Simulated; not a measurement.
# Geometry relaxation of CH₆SSi

- system: CH₆SSi
- method: RKS PBE0-D4/def2-TZVP

Figures and captions count atoms from 1; the log counts them from 0 in places.

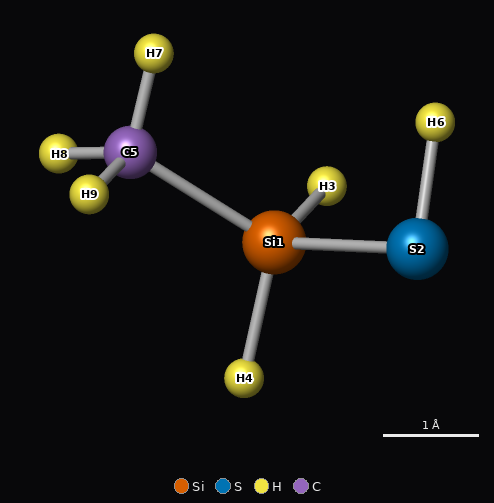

Figure 1. The structure as given in the input (ball-and-stick view, seen at a tilt; atoms are numbered from 1 in the order of the input). Bond lengths as drawn: C–H 1.09 Å, C–Si 1.86 Å, H–S 1.34 Å, H–Si 1.49 Å and S–Si 2.14 Å.

## The input
```yaml
crystal:
  periodic: [false, false, false]
  atoms:
    - {symbol: Si, position_ang: [-0.667854, -0.952562, 1.285805]}
    - {symbol: S, position_ang: [0.965461, -2.112127, 0.527694]}
    - {symbol: H, position_ang: [-1.702603, -0.770602, 0.232838]}
    - {symbol: H, position_ang: [-1.226678, -1.800152, 2.370219]}
    - {symbol: C, position_ang: [-0.126510, 0.708371, 1.937998]}
    - {symbol: H, position_ang: [1.276913, -1.237441, -0.444011]}
    - {symbol: H, position_ang: [0.319436, 1.311719, 1.144010]}
    - {symbol: H, position_ang: [-0.983208, 1.256418, 2.339947]}
    - {symbol: H, position_ang: [0.613590, 0.587422, 2.731425]}
basis:
  gaussian: {orbitals: def2-TZVP}
hamiltonian: {xc: pbe0, dispersion: d4}
relax: {f_tol: 0.005, max_steps: 200}
```

Launch command:
```bash
dft run in.yaml --threads 8 --pin off --events-out ev --progress --plain --max-ram 19148MiB
```

## Log
```
Functional definition: PBE0
  name "PBE0"
  cite "Adamo & Barone, J. Chem. Phys. 110, 6158 (1999) doi:10.1063/1.478522"
  cite "Perdew, Burke & Ernzerhof, Phys. Rev. Lett. 77, 3865 (1996) doi:10.1103/PhysRevLett.77.3865"
  parent pbe
  parameter a = 0.25
  parameter kappa = 0.804
  parameter beta = 0.06672455060314922
  exchange = (1 - a)*pbe_x(kappa = kappa, mu = beta*pi^2/3) + a*exact_x
  correlation = pbe_c(beta = beta)
983 factors; their error is unknown
mean field evaluation 1: about -19836.1916 eV, gradient 4.8e1 eV
mean field evaluation 2: about -19834.4582 eV, gradient 5.1e1 eV
mean field evaluation 4: about -19841.3276 eV, gradient 2.0e0 eV
mean field evaluation 8: about -19841.3376 eV, gradient 8.9e-2 eV
mean field evaluation 16: about -19841.3898 eV, gradient 8.2e-5 eV
mean field -19841.38978789 eV, -729.1576257278 hartree, gradient 6.0e-6 eV, S^2 0.000000; 0 other end points of the search recorded, 0 dependent functions left out
the calculation of the forces begins
reference -19841.38981707 eV, -729.1576268002 hartree; 21, 21 occupied and 120, 120 virtual orbitals, 983 factors
relax step   1: F+E_penalty+E_count = -19841.53495505 eV  Δ(F+E_penalty+E_count) = +0.000e0 eV  max|allowed force component| = 2.788e-2 eV/Å  Δτ_max = 0.0000 Å  (27 SCF iters, accepted)
these checks for a lower state are left out or cut short: starts, cluster_reference, orbital_swaps, neighbouring_geometries, increment
983 factors; their error is unknown
mean field -19841.38983926 eV, -729.1576276156 hartree, gradient 2.4e-5 eV, S^2 0.000000; 0 other end points of the search recorded, 0 dependent functions left out
the calculation of the forces begins
reference -19841.38986845 eV, -729.1576286883 hartree; 21, 21 occupied and 120, 120 virtual orbitals, 983 factors
relax step   2: F+E_penalty+E_count = -19841.53497989 eV  Δ(F+E_penalty+E_count) = -2.484e-5 eV  max|allowed force component| = 1.492e-2 eV/Å  Δτ_max = 0.0104 Å  (29 SCF iters, accepted)
these checks for a lower state are left out or cut short: starts, cluster_reference, orbital_swaps, neighbouring_geometries, increment
983 factors; their error is unknown
mean field -19841.38988693 eV, -729.1576293674 hartree, gradient 1.8e-5 eV, S^2 0.000000; 0 other end points of the search recorded, 0 dependent functions left out
the calculation of the forces begins
reference -19841.38991612 eV, -729.1576304402 hartree; 21, 21 occupied and 120, 120 virtual orbitals, 983 factors
relax step   3: F+E_penalty+E_count = -19841.53502846 eV  Δ(F+E_penalty+E_count) = -4.857e-5 eV  max|allowed force component| = 5.604e-3 eV/Å  Δτ_max = 0.0035 Å  (21 SCF iters, accepted)
these checks for a lower state are left out or cut short: starts, cluster_reference, orbital_swaps, neighbouring_geometries, increment
983 factors; their error is unknown
mean field evaluation 32: about -19841.3371 eV, gradient 2.5e-1 eV
mean field -19841.38990904 eV, -729.1576301800 hartree, gradient 7.7e-6 eV, S^2 0.000000; 0 other end points of the search recorded, 0 dependent functions left out
the calculation of the forces begins
reference -19841.38993824 eV, -729.1576312530 hartree; 21, 21 occupied and 120, 120 virtual orbitals, 983 factors
relax step   4: F+E_penalty+E_count = -19841.53504040 eV  Δ(F+E_penalty+E_count) = -1.194e-5 eV  max|allowed force component| = 2.309e-3 eV/Å  Δτ_max = 0.0032 Å  (22 SCF iters, accepted)
these checks for a lower state are left out or cut short: starts, cluster_reference, orbital_swaps, neighbouring_geometries, increment
983 factors; their error is unknown
mean field -19841.38993305 eV, -729.1576310623 hartree, gradient 2.1e-5 eV, S^2 0.000000; 0 other end points of the search recorded, 0 dependent functions left out
the calculation of the forces begins
reference -19841.38996225 eV, -729.1576321356 hartree; 21, 21 occupied and 120, 120 virtual orbitals, 983 factors
relax step   5: F+E_penalty+E_count = -19841.53504964 eV  Δ(F+E_penalty+E_count) = -9.246e-6 eV  max|allowed force component| = 3.255e-3 eV/Å  Δτ_max = 0.0053 Å  (22 SCF iters, accepted)
```

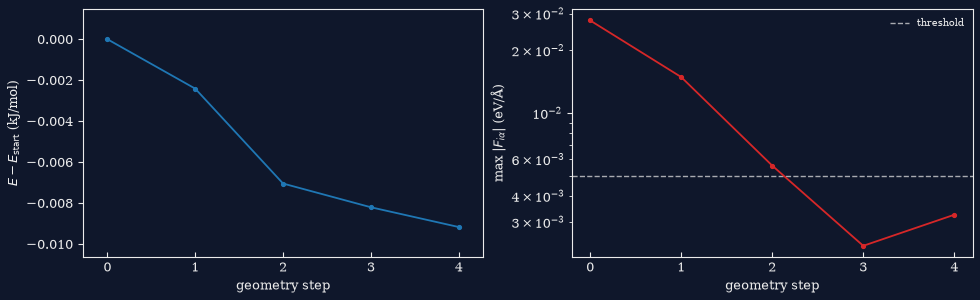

Figure 2. Progress of the relaxation, step by step (the first geometry is step 0 here and step 1 in the log).

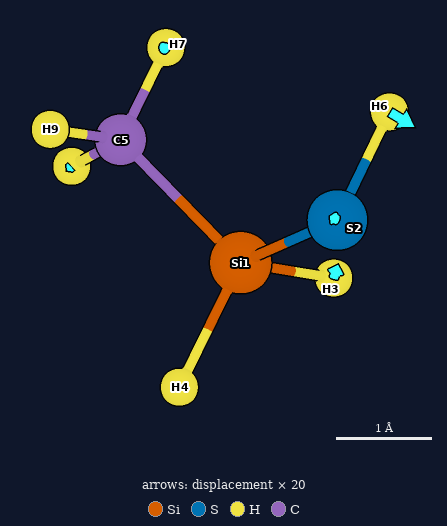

Figure 3. The starting structure with the displacements as teal arrows, magnified 20 times (ball-and-stick view, seen at a tilt). The two geometries are laid on each other by the best rigid fit. After 4 geometry steps the energy has fallen by 0.01 kJ/mol. Largest force component: 0.028 eV/Å at the start, 0.0033 eV/Å at the end. H6 moves most after the best rigid fit: 0.017 Å. Largest moves by element: H 0.017 Å, S 0.006 Å, C 0.003 Å, Si 0.002 Å. (Atoms are counted from 1 in the order of the input.)

```
983 factors; their error is unknown
mean field -19841.38993305 eV, -729.1576310623 hartree, gradient 2.4e-5 eV, S^2 0.000000; 1 other end points of the search recorded, 0 dependent functions left out
the calculation of the forces begins
reference -19841.38996225 eV, -729.1576321356 hartree; 21, 21 occupied and 120, 120 virtual orbitals, 983 factors
Total energy: -19841.53507885 eV, -729.1629650721 hartree
Atom 0 at    -0.666538    -0.951204     1.287227 Å, force     0.000849    -0.001526    -0.003255 eV/Å
Atom 1 at     0.969710    -2.110678     0.531904 Å, force    -0.001675     0.003093     0.001289 eV/Å
Atom 2 at    -1.694946    -0.768185     0.228509 Å, force     0.000035    -0.000302    -0.000011 eV/Å
Atom 3 at    -1.227457    -1.800669     2.368501 Å, force    -0.000375     0.000343     0.001097 eV/Å
Atom 4 at    -0.127351     0.709842     1.940740 Å, force    -0.000030    -0.000427     0.000858 eV/Å
Atom 5 at     1.270475    -1.248873    -0.454409 Å, force     0.000477    -0.000963    -0.000373 eV/Å
Atom 6 at     0.315789     1.314659     1.146141 Å, force    -0.000072    -0.000334     0.000082 eV/Å
Atom 7 at    -0.984921     1.255671     2.343947 Å, force     0.000300    -0.000267     0.000447 eV/Å
Atom 8 at     0.613787     0.590484     2.733364 Å, force     0.000491     0.000383    -0.000135 eV/Å
Dipole moment:    -0.048474     0.357101     0.005417 e Å
```

## Trajectory as extended XYZ (Å, eV, eV/Å), 5 frames, from step=1 to step=5
```
9
Properties=species:S:1:pos:R:3:forces:R:3 step=1 energy=-19841.53495
Si   -0.6679   -0.9526    1.2858   -0.0279   0.0007   0.0198
S     0.9655   -2.1121    0.5277    0.0083   0.0044  -0.0060
H    -1.7026   -0.7706    0.2328    0.0074   0.0022  -0.0036
H    -1.2267   -1.8002    2.3702    0.0042   0.0002  -0.0046
C    -0.1265    0.7084    1.9380    0.0068  -0.0035   0.0006
H     1.2769   -1.2374   -0.4440    0.0031  -0.0068  -0.0029
H     0.3194    1.3117    1.1440   -0.0008   0.0030  -0.0038
H    -0.9832    1.2564    2.3399    0.0000  -0.0017   0.0000
H     0.6136    0.5874    2.7314   -0.0011   0.0015   0.0004
9
Properties=species:S:1:pos:R:3:forces:R:3 step=2 energy=-19841.53498
Si   -0.6689   -0.9518    1.2875    0.0011   0.0121  -0.0108
S     0.9664   -2.1096    0.5291    0.0120  -0.0149   0.0011
H    -1.7001   -0.7690    0.2312   -0.0001   0.0004   0.0026
H    -1.2273   -1.8009    2.3706    0.0033  -0.0006  -0.0040
C    -0.1271    0.7091    1.9394   -0.0026  -0.0016   0.0050
H     1.2787   -1.2448   -0.4511   -0.0121   0.0030   0.0066
H     0.3174    1.3131    1.1449   -0.0014  -0.0018  -0.0020
H    -0.9840    1.2563    2.3421    0.0003   0.0024   0.0020
H     0.6136    0.5887    2.7323   -0.0004   0.0009  -0.0004
9
Properties=species:S:1:pos:R:3:forces:R:3 step=3 energy=-19841.53503
Si   -0.6681   -0.9518    1.2870   -0.0034   0.0027  -0.0016
S     0.9670   -2.1107    0.5296    0.0056  -0.0025  -0.0008
H    -1.6993   -0.7691    0.2309    0.0014   0.0004   0.0008
H    -1.2267   -1.8012    2.3698    0.0008   0.0014  -0.0021
C    -0.1270    0.7092    1.9393    0.0002  -0.0021   0.0032
H     1.2755   -1.2438   -0.4500   -0.0034  -0.0011   0.0013
H     0.3178    1.3131    1.1450   -0.0011  -0.0006  -0.0018
H    -0.9840    1.2564    2.3417    0.0001   0.0008   0.0012
H     0.6134    0.5889    2.7326   -0.0002   0.0010  -0.0002
9
Properties=species:S:1:pos:R:3:forces:R:3 step=4 energy=-19841.53504
Si   -0.6674   -0.9516    1.2871   -0.0017  -0.0004  -0.0020
S     0.9680   -2.1109    0.5304    0.0015   0.0015   0.0003
H    -1.6976   -0.7687    0.2300    0.0010   0.0001   0.0003
H    -1.2269   -1.8011    2.3692    0.0000   0.0013  -0.0005
C    -0.1271    0.7094    1.9399    0.0005  -0.0017   0.0023
H     1.2732   -1.2455   -0.4515   -0.0008  -0.0014  -0.0001
H     0.3172    1.3136    1.1454   -0.0007  -0.0005  -0.0011
H    -0.9844    1.2562    2.3424    0.0002   0.0002   0.0008
H     0.6135    0.5895    2.7329    0.0001   0.0009  -0.0001
9
Properties=species:S:1:pos:R:3:forces:R:3 step=5 energy=-19841.53505
Si   -0.6665   -0.9512    1.2872    0.0008  -0.0015  -0.0033
S     0.9697   -2.1107    0.5319   -0.0017   0.0031   0.0013
H    -1.6949   -0.7682    0.2285    0.0000  -0.0003   0.0000
H    -1.2275   -1.8007    2.3685   -0.0004   0.0003   0.0011
C    -0.1274    0.7098    1.9407    0.0000  -0.0004   0.0009
H     1.2705   -1.2489   -0.4544    0.0005  -0.0010  -0.0004
H     0.3158    1.3147    1.1461   -0.0001  -0.0003   0.0001
H    -0.9849    1.2557    2.3439    0.0003  -0.0003   0.0004
H     0.6138    0.5905    2.7334    0.0005   0.0004  -0.0001
```

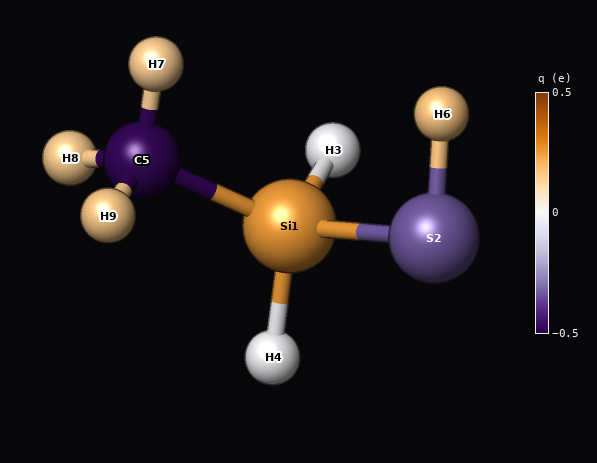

Figure 4. Mulliken charges, as the colour of each atom (ball-and-stick view, seen at a tilt; atoms are numbered from 1 in the order of the input; Mulliken charges depend strongly on the basis). By element: Si +0.25, S −0.33, H −0.02 to +0.16 and C −0.48 e.

## Results in brief

- outcome: converged
- total energy: −19841.5351 eV
- mean-field energy: −19841.3900 eV
- dispersion energy: −0.1451 eV
- SCF solution under orbital rotations: stable
- largest force (length of the vector) at the end: 0.004 eV/Å
- dipole moment: 1.73 D
- hardware: 8 threads of Intel Xeon, 31 GiB of memory available, shared host
- wall time: 3.5 s (CPU time 20 s)
- peak memory: 0.57 GiB
